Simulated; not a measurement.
## Ac³⁺: atomic calculation

- system: the Ac³⁺ ion in the configuration [Rn].
- method: Dirac Kohn-Sham, PBEsol, spin-unpolarised, spherical densities, finite nucleus (the in-house radial solver)

Input file:
```
Z 89
configuration [Rn] 7s0 5f0
relativity Dirac
functional pbe_sol,pbe_sol
spin unpolarised
j_filling energy
nucleus finite rms 5.6697 fm
c 137.035999084
```

Energies in input and log are in hartree, lengths in bohr (the nuclear radius in fm).

Hardware: 1 thread of Arm Neoverse V2, 23 GiB of memory available, shared host.

Launched within a batch (the task file carries these settings):
```bash
python <driver script> task.json out
```

The program's output:
```
1s1/2   1   2.0000       -3922.78170389
2s1/2   1   2.0000        -724.15272822
2p1/2   1   2.0000        -698.17759205
2p3/2   1   4.0000        -578.82425750
3s1/2   1   2.0000        -181.14651945
3p1/2   1   2.0000        -169.21232235
3p3/2   1   4.0000        -141.96293371
3d3/2   1   4.0000        -122.59431767
3d5/2   1   6.0000        -116.96956781
4s1/2   1   2.0000         -45.58708334
4p1/2   1   2.0000         -40.24349782
4p3/2   1   4.0000         -33.25962927
4d3/2   1   4.0000         -24.61717814
4d5/2   1   6.0000         -23.32197990
4f5/2   1   6.0000         -11.99297728
4f7/2   1   8.0000         -11.66672963
5s1/2   1   2.0000         -10.40495577
5p1/2   1   2.0000          -8.38806238
5p3/2   1   4.0000          -6.81699035
5d3/2   1   4.0000          -3.86666716
5d5/2   1   6.0000          -3.63910416
6s1/2   1   2.0000          -2.27490315
6p1/2   1   2.0000          -1.70693315
6p3/2   1   4.0000          -1.44685336
7s1/2   1   0.0000          -0.74251827
5f5/2   1   0.0000          -0.77619292
5f7/2   1   0.0000          -0.75704119
Etot -25765.721352070104
Ekin 30989.275829441736
Encl -65927.65257208847
Eh 9615.899964581738
Exc -443.24457400510994
err 1.778459304673196e-08
it 14
```

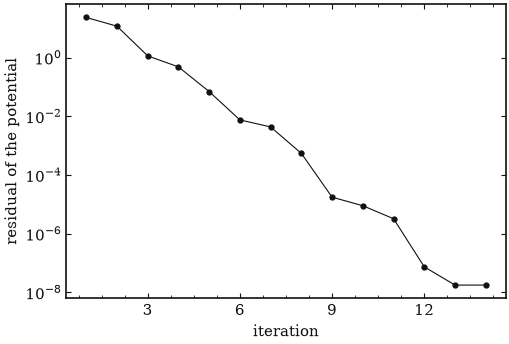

Convergence: residual of the potential against the iteration. The residual falls almost steadily, with no more than small rises or pauses. It goes from 23 to 1.8×10⁻⁸ in 14 steps.

Slater integrals of the outer shells (hartree):

```tsv
integral	value
F0(6p3/2,6p3/2)	0.4539
F2(6p3/2,6p3/2)	0.2498
F0(6p3/2,6p1/2)	0.4771
F2(6p3/2,6p1/2)	0.2584
G0(6p3/2,6p1/2)	0.4518
G2(6p3/2,6p1/2)	0.2506
F0(6p3/2,6s1/2)	0.4973
G1(6p3/2,6s1/2)	0.3000
F0(6p3/2,5d5/2)	0.5525
F2(6p3/2,5d5/2)	0.1834
G1(6p3/2,5d5/2)	0.0555
G3(6p3/2,5d5/2)	0.0528
F0(6p3/2,5f5/2)	0.4850
F2(6p3/2,5f5/2)	0.2317
```

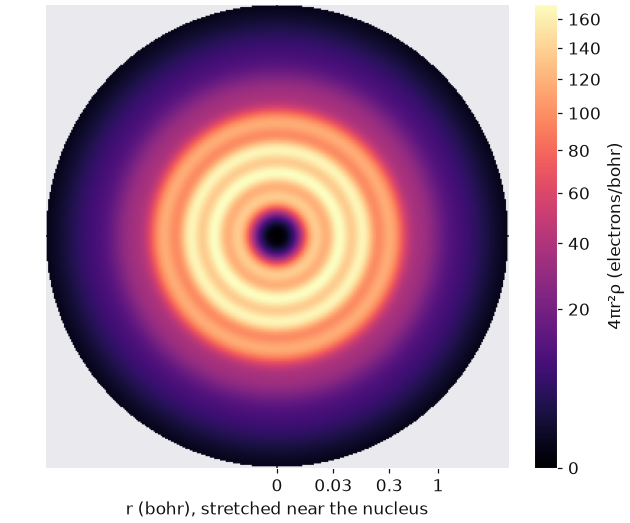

The radial density 4πr²ρ as a disc about the nucleus, with the radius drawn as r to the power 0.3. There are 4 maxima, at r = 0.00940, 0.0444, 0.123 and 0.308 bohr, parted by minima at 0.0190, 0.0783 and 0.220 bohr, inside which lie 2.1, 11.0 and 30.1 electrons. The configuration has 6 principal shells, so not every shell has a maximum of its own.

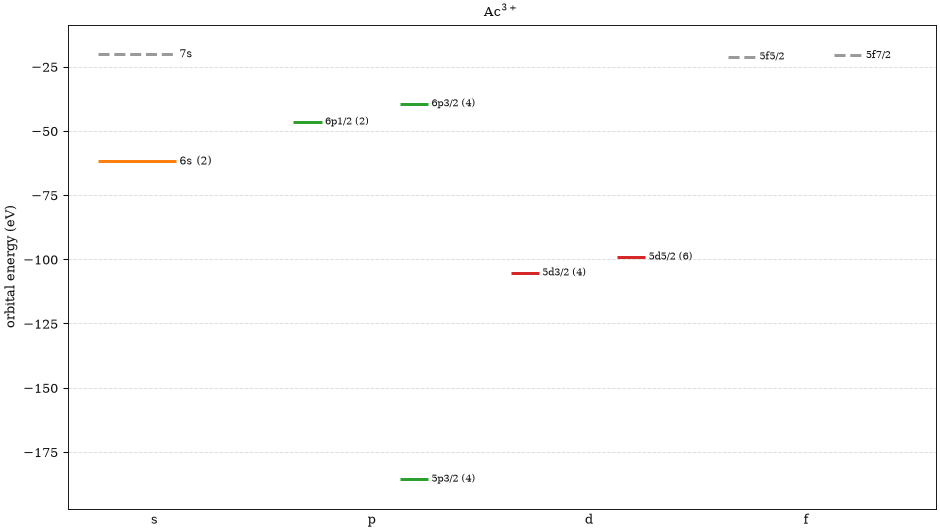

The outer levels are drawn by angular momentum (occupations in brackets, the lower j at the left of each column, empty levels dashed). The highest occupied level is 6p3/2 at −39.4 eV. From the top down the occupied levels run 6p3/2 (−39.4 eV), 6p1/2 (−46.4 eV), 6s (−61.9 eV), 5d5/2 (−99.0 eV), 5d3/2 (−105.2 eV), 5p3/2 (−185.5 eV). The lowest empty level drawn is 5f5/2 at −21.1 eV. Spin-orbit splittings: 5f 0.521 eV, 6p 7.08 eV, 5d 6.19 eV. The semi-empirical ionisation energy (NIST) is 44.8 eV; minus the highest level, 39.4 eV, lies 12 % below it, as is usual for a semilocal functional, whose potential decays too fast.

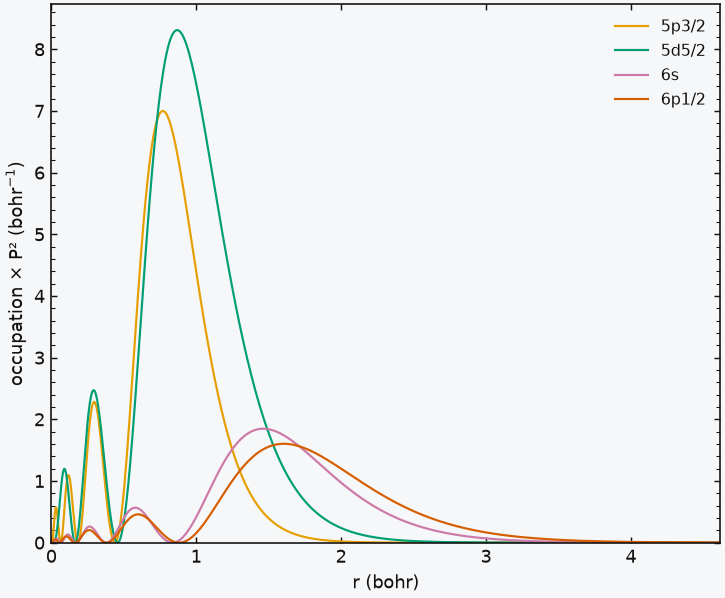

The radial probability densities P² (large components) of 5d5/2, 6s, 6p1/2 and 5p3/2, each times its occupation. 5p3/2: outer maximum at 0.770 bohr, ⟨r⟩ = 0.828 bohr, 3 nodes, eigenvalue −185.5 eV; 5d5/2: outer maximum at 0.869 bohr, ⟨r⟩ = 0.974 bohr, 2 nodes, eigenvalue −99.0 eV; 6s: outer maximum at 1.46 bohr, ⟨r⟩ = 1.59 bohr, 5 nodes, eigenvalue −61.9 eV; 6p1/2: outer maximum at 1.61 bohr, ⟨r⟩ = 1.78 bohr, 4 nodes, eigenvalue −46.4 eV. The innermost lobes are too small to be seen at this scale.

Key numbers:

- outcome: converged
- total energy: −25765.7214 hartree
- kinetic energy: 30989.2758 hartree
- electron–nucleus energy: −65927.6526 hartree
- Hartree energy: 9615.9000 hartree
- exchange–correlation energy: −443.244574 hartree
- radius at density 0.001 e/bohr³: 3.69 bohr
- SCF iterations: 14

Time and hardware: the run behind this took 0.18 s on one thread of Arm Neoverse V2. The machine was shared, so the time is rough.
